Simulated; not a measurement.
# Sr2YIrO6: parallel and opposed starts, part 2 of 2

Aim: find out whether Sr2YIrO6 carries moments, and which collinear order costs least.

Plane-wave spin-polarised DFT; first run at PBEsol with U = 2 eV on Ir d; each input names its own settings.

So far, largest site moment (μB): step 2 (run 1 (ferro ++)) 0.810; step 3 (start 2: antiferro q=(0,0,1/2) +−+−) 0.800.

### 4. Order 3, typed as antiferro q=(0,1/2,0) +−+−

Level of this step: PBEsol with U = 2 eV on Ir d; plane-wave spin-polarised DFT, collinear, default PAW files, self-consistent single point.

The density is converged from the given moments; the state reached depends on that start.

To compare like with like, the orbital state of the lowest run so far is carried over.

The cell is doubled to 40 atoms to hold this order.

This run holds the same structure in another cell (b 5.880 → 11.760 Å, c 20.168 → 10.084 Å).

input.yaml

```yaml
crystal:
  lattice:
    - [5.824886, 0.0, 0.0]
    - [0.0, 11.75982, 0.0]
    - [-5.76924, 0.0, 8.270439]
  atoms:
    - { symbol: Sr, position: [0.7413, 0.48205, 0.749209] }
    - { symbol: Sr, position: [0.7413, 0.98205, 0.749209] }
    - { symbol: Sr, position: [0.2587, 0.23205, 0.750791] }
    - { symbol: Sr, position: [0.2587, 0.73205, 0.750791] }
    - { symbol: Sr, position: [0.2587, 0.01795, 0.250791] }
    - { symbol: Sr, position: [0.2587, 0.51795, 0.250791] }
    - { symbol: Sr, position: [0.7413, 0.26795, 0.249209] }
    - { symbol: Sr, position: [0.7413, 0.76795, 0.249209] }
    - { symbol: "Y", position: [0.0, 0.25, 0.0] }
    - { symbol: "Y", position: [0.0, 0.75, 0.0] }
    - { symbol: "Y", position: [0.0, 0.0, 0.5] }
    - { symbol: "Y", position: [0.0, 0.5, 0.5] }
    - { symbol: Ir, position: [0.5, 0.0, 0.0], spin: 1.0 }
    - { symbol: Ir, position: [0.5, 0.5, 0.0], spin: -1.0 }
    - { symbol: Ir, position: [0.5, 0.25, 0.5], spin: 1.0 }
    - { symbol: Ir, position: [0.5, 0.75, 0.5], spin: -1.0 }
    - { symbol: O, position: [0.807183, 0.2590745, 0.734753] }
    - { symbol: O, position: [0.807183, 0.7590745, 0.734753] }
    - { symbol: O, position: [0.192817, 0.0090745, 0.765247] }
    - { symbol: O, position: [0.192817, 0.5090745, 0.765247] }
    - { symbol: O, position: [0.192817, 0.2409255, 0.265247] }
    - { symbol: O, position: [0.192817, 0.7409255, 0.265247] }
    - { symbol: O, position: [0.807183, 0.4909255, 0.234753] }
    - { symbol: O, position: [0.807183, 0.9909255, 0.234753] }
    - { symbol: O, position: [0.657048, 0.3861095, 0.460586] }
    - { symbol: O, position: [0.657048, 0.8861095, 0.460586] }
    - { symbol: O, position: [0.342952, 0.1361095, 0.039414] }
    - { symbol: O, position: [0.342952, 0.6361095, 0.039414] }
    - { symbol: O, position: [0.342952, 0.1138905, 0.539414] }
    - { symbol: O, position: [0.342952, 0.6138905, 0.539414] }
    - { symbol: O, position: [0.657048, 0.3638905, 0.960586] }
    - { symbol: O, position: [0.657048, 0.8638905, 0.960586] }
    - { symbol: O, position: [0.733891, 0.0997925, 0.962542] }
    - { symbol: O, position: [0.733891, 0.5997925, 0.962542] }
    - { symbol: O, position: [0.266109, 0.3497925, 0.537458] }
    - { symbol: O, position: [0.266109, 0.8497925, 0.537458] }
    - { symbol: O, position: [0.266109, 0.4002075, 0.037458] }
    - { symbol: O, position: [0.266109, 0.9002075, 0.037458] }
    - { symbol: O, position: [0.733891, 0.1502075, 0.462542] }
    - { symbol: O, position: [0.733891, 0.6502075, 0.462542] }
magnetization:
  spin_polarized: true
kpoints:
  mp_grid: { grid: [6, 3, 4] }
hamiltonian:
  xc: pbesol
  hubbard:
    occupation_matrices:
      a6_more:
        matrix:
          - [0.5657, 0.1683, -0.0396, -0.0189, 0.009]
          - [0.1683, 0.9233, 0.0121, 0.0023, -0.0197]
          - [-0.0396, 0.0121, 0.9605, -0.0341, -0.1027]
          - [-0.0189, 0.0023, -0.0341, 0.9454, -0.1361]
          - [0.009, -0.0197, -0.1027, -0.1361, 0.5634]
      a6_less:
        matrix:
          - [0.4956, 0.0506, -0.0355, 0.0164, -0.0002]
          - [0.0506, 0.5801, -0.0333, 0.044, -0.0144]
          - [-0.0355, -0.0333, 0.7091, -0.1022, -0.03]
          - [0.0164, 0.044, -0.1022, 0.6279, -0.0326]
          - [-0.0002, -0.0144, -0.03, -0.0326, 0.4915]
      a7_more:
        matrix:
          - [0.5657, 0.1683, 0.0396, -0.0189, -0.009]
          - [0.1683, 0.9233, -0.0121, 0.0023, 0.0197]
          - [0.0396, -0.0121, 0.9605, 0.0341, -0.1027]
          - [-0.0189, 0.0023, 0.0341, 0.9454, 0.1361]
          - [-0.009, 0.0197, -0.1027, 0.1361, 0.5634]
      a7_less:
        matrix:
          - [0.4956, 0.0506, 0.0355, 0.0164, 0.0002]
          - [0.0506, 0.5801, 0.0333, 0.044, 0.0144]
          - [0.0355, 0.0333, 0.7091, 0.1022, -0.03]
          - [0.0164, 0.044, 0.1022, 0.6279, 0.0326]
          - [0.0002, 0.0144, -0.03, 0.0326, 0.4915]
    sites:
      - { site: 12, l: d, u_eff: 2.0, starting_ns: [{ spin: up, occupation_matrix: a6_more }, { spin: down, occupation_matrix: a6_less }] }
      - { site: 13, l: d, u_eff: 2.0, starting_ns: [{ spin: up, occupation_matrix: a6_less }, { spin: down, occupation_matrix: a6_more }] }
      - { site: 14, l: d, u_eff: 2.0, starting_ns: [{ spin: up, occupation_matrix: a7_more }, { spin: down, occupation_matrix: a7_less }] }
      - { site: 15, l: d, u_eff: 2.0, starting_ns: [{ spin: up, occupation_matrix: a7_less }, { spin: down, occupation_matrix: a7_more }] }
scf:
  occupations: { method: fermi_dirac, width: 0.02 }
  lower_state_search: "off"
checkpoint:
  write: ground.run
  compress: false
  write_wavefunctions: false
  write_every: 100000
```

Launch:

```
> dft run input.yaml --threads 32 --pin off --max-ram 143360MiB --backend cuda --events-out ev --progress --plain --runs-dir out
```

Numbers of over 12 decimals in the logs are rounded to 6 here.

The program printed:

```text
[...]
Crystal: 40 atoms, lattice volume = 566.522 Å³
Basis set: ecut = 420 eV, 11031 PW (Γ)
Bands: 210, of which v1, the nominal top of the filled ones, is band 168 counted from 1 (167 counted from 0)
Symmetry: 2 space group operations
[...]
k-points: 28 of 72 (time reversal used)
[...]
Free energy (F): -103803.456407 eV
[...]
Internal energy: -103803.455327 eV  (E = F + TS)
E sigma→0 (E₀):  -103803.455867 eV
Entropy (-TS):   -0.001080 eV (-0.027 meV/atom)
Fermi energy:    10.000513 eV
[...]
--- Specified on-site occupations, and those of the state reported ---
  electrons in the specified blocks: 27.4500 specified, 27.3761 found
[...]
Occupation matrices written to <dir>
[key lines of the parts left out:]
SCF converged after 25 iterations
Magnetization: -0.0000 μB (168.0000 up, 168.0000 down)
```

Run time: 7.6 s. Hardware: 1 × NVIDIA GB200 with 32 threads of Arm Neoverse V2, shared host; peak memory 2.4 GiB.

Site moment by element, in μB:

```csv
element,atoms,mean,spread (r.m.s.),least,largest
Sr,8,0.000,0.003,-0.003,0.003
Y,4,0.000,0.001,-0.001,0.001
Ir,4,0.000,0.791,-0.791,0.791
O,24,0.000,0.099,-0.119,0.119
```

The atoms farthest from the mean of their element:

```
atom        x, y, z (Å)  site moment (μB)
Ir13   2.91, 0.00, 0.00             0.791
Ir14   2.91, 5.88, 0.00            -0.791
Ir15   0.03, 2.94, 4.14             0.791
Ir16   0.03, 8.82, 4.14            -0.791
 O40   1.61, 7.65, 3.83            -0.119
 O34  -1.28, 7.05, 7.96            -0.119
 O33  -1.28, 1.17, 7.96             0.119
 O39   1.61, 1.77, 3.83             0.119
```

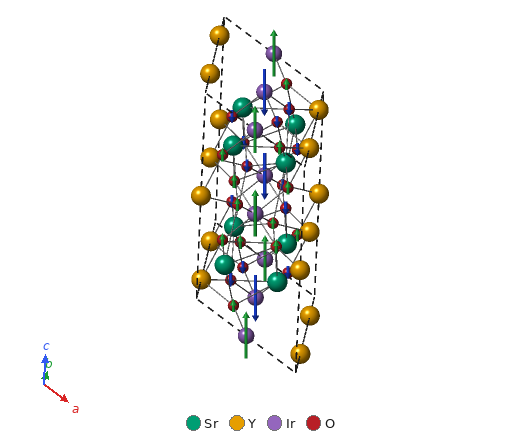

Site moment as arrows, the longest 0.791 μB. Up and down stand for the sign. Arrows give size and sign along the axis of quantisation, drawn up and down the page. Each arrow also spans its atom, so small moments look longer than they are. The two directions have two colours. Bonds to atoms that aren't drawn are left out. Some periodic images of atoms are drawn too.

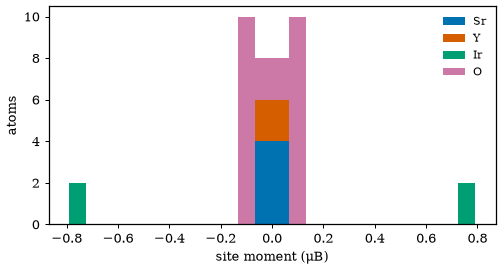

Site moment as a stacked histogram.

The run ends antiferromagnetic, with moments up to 0.791 μB, 2.27 meV an atom above the first run in free energy.

### 5. Run 4 (antiferro q=(1/2,0,0) +−+−)

The shells start from the occupation matrices of the lowest run so far, in the hope that the orders share one orbital state.

The cell is doubled to 40 atoms to hold this order.

This run holds the same structure in another cell (a 5.825 → 11.650 Å, b 11.760 → 5.880 Å).

input.yaml, the sections that differ from step 4:

```yaml
crystal:
  lattice:
    - [11.649772, 0.0, 0.0]
    - [0.0, 5.87991, 0.0]
    - [-5.76924, 0.0, 8.270439]
  atoms:
    - { symbol: Sr, position: [0.37065, 0.9641, 0.749209] }
    - { symbol: Sr, position: [0.87065, 0.9641, 0.749209] }
    - { symbol: Sr, position: [0.12935, 0.4641, 0.750791] }
    - { symbol: Sr, position: [0.62935, 0.4641, 0.750791] }
    - { symbol: Sr, position: [0.12935, 0.0359, 0.250791] }
    - { symbol: Sr, position: [0.62935, 0.0359, 0.250791] }
    - { symbol: Sr, position: [0.37065, 0.5359, 0.249209] }
    - { symbol: Sr, position: [0.87065, 0.5359, 0.249209] }
    - { symbol: "Y", position: [0.0, 0.5, 0.0] }
    - { symbol: "Y", position: [0.5, 0.5, 0.0] }
    - { symbol: "Y", position: [0.0, 0.0, 0.5] }
    - { symbol: "Y", position: [0.5, 0.0, 0.5] }
    - { symbol: Ir, position: [0.25, 0.0, 0.0], spin: 1.0 }
    - { symbol: Ir, position: [0.75, 0.0, 0.0], spin: -1.0 }
    - { symbol: Ir, position: [0.25, 0.5, 0.5], spin: 1.0 }
    - { symbol: Ir, position: [0.75, 0.5, 0.5], spin: -1.0 }
    - { symbol: O, position: [0.4035915, 0.518149, 0.734753] }
    - { symbol: O, position: [0.9035915, 0.518149, 0.734753] }
    - { symbol: O, position: [0.0964085, 0.018149, 0.765247] }
    - { symbol: O, position: [0.5964085, 0.018149, 0.765247] }
    - { symbol: O, position: [0.0964085, 0.481851, 0.265247] }
    - { symbol: O, position: [0.5964085, 0.481851, 0.265247] }
    - { symbol: O, position: [0.4035915, 0.981851, 0.234753] }
    - { symbol: O, position: [0.9035915, 0.981851, 0.234753] }
    - { symbol: O, position: [0.328524, 0.772219, 0.460586] }
    - { symbol: O, position: [0.828524, 0.772219, 0.460586] }
    - { symbol: O, position: [0.171476, 0.272219, 0.039414] }
    - { symbol: O, position: [0.671476, 0.272219, 0.039414] }
    - { symbol: O, position: [0.171476, 0.227781, 0.539414] }
    - { symbol: O, position: [0.671476, 0.227781, 0.539414] }
    - { symbol: O, position: [0.328524, 0.727781, 0.960586] }
    - { symbol: O, position: [0.828524, 0.727781, 0.960586] }
    - { symbol: O, position: [0.3669455, 0.199585, 0.962542] }
    - { symbol: O, position: [0.8669455, 0.199585, 0.962542] }
    - { symbol: O, position: [0.1330545, 0.699585, 0.537458] }
    - { symbol: O, position: [0.6330545, 0.699585, 0.537458] }
    - { symbol: O, position: [0.1330545, 0.800415, 0.037458] }
    - { symbol: O, position: [0.6330545, 0.800415, 0.037458] }
    - { symbol: O, position: [0.3669455, 0.300415, 0.462542] }
    - { symbol: O, position: [0.8669455, 0.300415, 0.462542] }
kpoints:
  mp_grid: { grid: [3, 6, 4] }
# magnetization, hamiltonian, scf, checkpoint: as in step 4
```

The program printed:

```text
[...]
Crystal: 40 atoms, lattice volume = 566.522 Å³
Basis set: ecut = 420 eV, 11067 PW (Γ)
Bands: 210, of which v1, the nominal top of the filled ones, is band 168 counted from 1 (167 counted from 0)
Symmetry: 4 space group operations
[...]
k-points: 28 of 72
[...]
Free energy (F): -103803.491620 eV
[...]
Internal energy: -103803.489161 eV  (E = F + TS)
E sigma→0 (E₀):  -103803.490390 eV
Entropy (-TS):   -0.002459 eV (-0.061 meV/atom)
Fermi energy:    10.006466 eV
[...]
--- Specified on-site occupations, and those of the state reported ---
  electrons in the specified blocks: 27.4500 specified, 27.3877 found
[...]
Occupation matrices written to <dir>
[key lines of the parts left out:]
SCF converged after 22 iterations
Magnetization: 0.0000 μB (168.0000 up, 168.0000 down)
```

Elapsed: 4.9 s, on 1 × NVIDIA GB200 with 32 threads; peak memory 2.4 GiB.

The run ends antiferromagnetic, with moments up to 0.794 μB, 1.39 meV an atom above the first run in free energy.

### 6. Start 5: antiferro q=(1/2,1/2,0) +−+−

The shells start from the occupation matrices of the lowest run so far, in the hope that the orders share one orbital state.

This order needs a doubled cell of 40 atoms.

This run holds the same structure in another cell (b 5.880 → 8.277 Å, α 90.0 → 113.7°, γ 90.0 → 45.3°).

input.yaml, the sections that differ from step 5:

```yaml
crystal:
  lattice:
    - [11.649772, 0.0, 0.0]
    - [5.824886, 5.87991, 0.0]
    - [-5.76924, 0.0, 8.270439]
  atoms:
    - { symbol: Sr, position: [0.8886, 0.9641, 0.749209] }
    - { symbol: Sr, position: [0.3886, 0.9641, 0.749209] }
    - { symbol: Sr, position: [0.8973, 0.4641, 0.750791] }
    - { symbol: Sr, position: [0.3973, 0.4641, 0.750791] }
    - { symbol: Sr, position: [0.1114, 0.0359, 0.250791] }
    - { symbol: Sr, position: [0.6114, 0.0359, 0.250791] }
    - { symbol: Sr, position: [0.1027, 0.5359, 0.249209] }
    - { symbol: Sr, position: [0.6027, 0.5359, 0.249209] }
    - { symbol: "Y", position: [0.75, 0.5, 0.0] }
    - { symbol: "Y", position: [0.25, 0.5, 0.0] }
    - { symbol: "Y", position: [0.0, 0.0, 0.5] }
    - { symbol: "Y", position: [0.5, 0.0, 0.5] }
    - { symbol: Ir, position: [0.25, 0.0, 0.0], spin: 1.0 }
    - { symbol: Ir, position: [0.75, 0.0, 0.0], spin: -1.0 }
    - { symbol: Ir, position: [0.0, 0.5, 0.5], spin: 1.0 }
    - { symbol: Ir, position: [0.5, 0.5, 0.5], spin: -1.0 }
    - { symbol: O, position: [0.144517, 0.518149, 0.734753] }
    - { symbol: O, position: [0.644517, 0.518149, 0.734753] }
    - { symbol: O, position: [0.087334, 0.018149, 0.765247] }
    - { symbol: O, position: [0.587334, 0.018149, 0.765247] }
    - { symbol: O, position: [0.855483, 0.481851, 0.265247] }
    - { symbol: O, position: [0.355483, 0.481851, 0.265247] }
    - { symbol: O, position: [0.912666, 0.981851, 0.234753] }
    - { symbol: O, position: [0.412666, 0.981851, 0.234753] }
    - { symbol: O, position: [0.9424145, 0.772219, 0.460586] }
    - { symbol: O, position: [0.4424145, 0.772219, 0.460586] }
    - { symbol: O, position: [0.0353665, 0.272219, 0.039414] }
    - { symbol: O, position: [0.5353665, 0.272219, 0.039414] }
    - { symbol: O, position: [0.0575855, 0.227781, 0.539414] }
    - { symbol: O, position: [0.5575855, 0.227781, 0.539414] }
    - { symbol: O, position: [0.9646335, 0.727781, 0.960586] }
    - { symbol: O, position: [0.4646335, 0.727781, 0.960586] }
    - { symbol: O, position: [0.267153, 0.199585, 0.962542] }
    - { symbol: O, position: [0.767153, 0.199585, 0.962542] }
    - { symbol: O, position: [0.783262, 0.699585, 0.537458] }
    - { symbol: O, position: [0.283262, 0.699585, 0.537458] }
    - { symbol: O, position: [0.732847, 0.800415, 0.037458] }
    - { symbol: O, position: [0.232847, 0.800415, 0.037458] }
    - { symbol: O, position: [0.216738, 0.300415, 0.462542] }
    - { symbol: O, position: [0.716738, 0.300415, 0.462542] }
# magnetization, kpoints, hamiltonian, scf, checkpoint: as in step 5
```

The program printed:

```text
[...]
Crystal: 40 atoms, lattice volume = 566.522 Å³
Basis set: ecut = 420 eV, 11023 PW (Γ)
Bands: 210, of which v1, the nominal top of the filled ones, is band 168 counted from 1 (167 counted from 0)
Symmetry: 2 space group operations
[...]
k-points: 28 of 72 (time reversal used)
[...]
Free energy (F): -103803.481193 eV
[...]
Internal energy: -103803.481058 eV  (E = F + TS)
E sigma→0 (E₀):  -103803.481126 eV
Entropy (-TS):   -0.000135 eV (-0.003 meV/atom)
Fermi energy:    10.036876 eV
[...]
--- Specified on-site occupations, and those of the state reported ---
  electrons in the specified blocks: 27.4500 specified, 27.3812 found
[...]
Occupation matrices written to <dir>
[key lines of the parts left out:]
SCF converged after 22 iterations
Magnetization: 0.0000 μB (168.0000 up, 168.0000 down)
```

It took 7.6 s on 1 × NVIDIA GB200 with 32 threads; peak memory 2.4 GiB.

The run ends antiferromagnetic, with moments up to 0.780 μB, 1.65 meV an atom above the first run in free energy.

### 7. Ranking

Lowest of the starts tried; no proof of the ground state. Ranking, by row:

```
                 typed order        final state  order kept  energy over the lowest (meV an atom)  energy (meV a magnetic atom)  largest moment (μB)  net moment (μB a cell)  atoms
                    ferro ++      ferromagnetic         yes                                     0                             0                 0.81                       4     20
  antiferro q=(1/2,0,0) +-+-  antiferromagnetic         yes                                 1.391                         13.91                0.794                       0     40
  antiferro q=(0,0,1/2) +-+-  antiferromagnetic         yes                                 1.558                         15.58                  0.8                       0     40
antiferro q=(1/2,1/2,0) +-+-  antiferromagnetic         yes                                 1.652                         16.52                 0.78                       0     40
  antiferro q=(0,1/2,0) +-+-  antiferromagnetic         yes                                 2.272                         22.72                0.791                       0     40
```

### 8. Against a Heisenberg model

Couplings from a run on the lowest state (constrained moments), the nearest shells, then any above a tenth of the largest J:

```
 pair  distance (Å)  mean J (meV)  range within the shell (meV)
Ir–Ir          5.82          1.85                             0
Ir–Ir          5.84          3.14                             0
Ir–Ir          5.86          2.50                             0
Ir–Ir          5.88          3.70                             0
Ir–Ir          8.27        0.0342                          0.37
Ir–Ir         10.08       -0.0566                          0.11
Ir–Ir         10.13       -0.0291                             0
Ir–Ir         10.15       -0.0473                         0.076
```

With E = −Σ J e·e over ordered pairs, summed pair by pair out to 11.73 Å, the orders cost (meV a magnetic atom):

| typed order | self-consistent | from the couplings |
| --- | --- | --- |
| ferro ++ | 0.0 | 0.0 |
| antiferro q=(1/2,0,0) +-+- | 13.9 | 26.7 |
| antiferro q=(0,0,1/2) +-+- | 15.6 | 19.7 |
| antiferro q=(1/2,1/2,0) +-+- | 16.5 | 42.9 |
| antiferro q=(0,1/2,0) +-+- | 22.7 | 36.2 |

### 9. Summary of results

```
lowest state found                : ferromagnetic (typed ferro ++)
largest site moment in that state : 0.810 μB
net moment a cell in that state   : 4 μB
next state                        : antiferromagnetic, 13.9 meV a magnetic atom higher
```

What this shows: Of the runs that finished, the ferromagnetic state from the start «ferro ++» lies lowest, with moments up to 0.810 μB, 14 meV a magnetic atom below the next, an antiferromagnetic state. The moments on Ir change by no more than 4 % between the orders, so they keep their size. The couplings rank the orders otherwise than the self-consistent runs; why was not tested.

To bear in mind: Only free energies at a smearing of 0.02 eV are compared; with states at the Fermi level the differences shift at zero width. Only 5 distinct end states were reached, which is no proof of the ground state: further patterns and wavevectors are not in the ranking. The cell is a computed entry of a database, at its computed volume; whether it is the phase that this substance takes at low temperature was not checked, so the results belong to this structure alone. The self-consistent state leaves out spin–orbit coupling, though moments sit on 4d or 5d atoms.

[Logs and program files are shortened in this print: banners, set-up blocks, solver, clock and traceback lines can be left out without a mark of their own.]

[Logs are printed without paths, hosts, clocks, repeated set-up lines and the standing remarks that a program may print on its own settings, such as how far it seeks lower states.]

[Hosts, paths, dates, database ids (printed as entryN), source tags and the programs' standing remarks are cut or masked in the printed files.]

[Where a cell is said to come from a database of computed structures, the database is the Materials Project.]
